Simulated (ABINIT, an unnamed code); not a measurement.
Consider CaS (Oldhamite), space group Fm-3m.

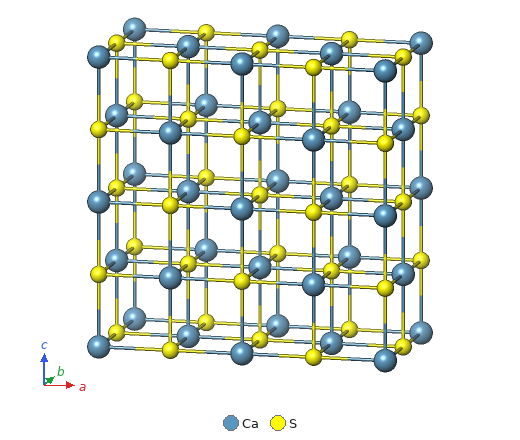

The structure (calcium blue, sulfur yellow). 2×1×2 conventional cells are drawn. Some periodic images of atoms are drawn too.

```xyz
2
Lattice="0.0000 2.7811 2.7811 2.7811 0.0000 2.7811 2.7811 2.7811 0.0000" Properties=species:S:1:pos:R:3 pbc="T T T"
Ca    0.0000    0.0000    0.0000
S     2.7811    2.7811    2.7811
```

Level of theory: DFT LDA, scalar-relativistic, plane waves, PseudoDojo norm-conserving pseudopotentials, in the unnamed code. Run with cutoff 816.342 eV, 8×8×8 k-mesh, fixed occupations.

The database entry behind the starting cell differs from later determinations by our own check (0.1 to 0.3 % short, probably kX units), so it need not match the best structure at ambient conditions.

**Question.** Give the static dielectric tensor (ions relaxed, fixed cell) at this level of theory.

Cubic symmetry reduces a second-rank tensor to one number. Polar modes add to the electronic screening, so the static value lies above ε∞ (5.40 on average), here by 6.05. The static dielectric tensor (ions relaxed, fixed cell) is isotropic, 11.45.

Static dielectric tensor (ions relaxed, fixed cell):

```
11.45  0.00  0.00
 0.00 11.45  0.00
 0.00  0.00 11.45
```

The run (unnamed code, DFPT phonons and Raman tensors, LDA, CaS, 2 atoms, k-mesh 8×8×8, cutoff 816.3 eV) took 1.8 min on 4 threads of Intel Xeon at 2.70GHz, shared host.

[Host names and launcher messages were left out of these logs when they were recorded.]

[Logs are printed without paths, hosts, clocks, repeated set-up lines and the standing remarks that a program may print on its own settings, such as how far it seeks lower states.]

[Hosts, paths, dates, database ids (printed as entryN), source tags and the programs' standing remarks are cut or masked in the printed files.]
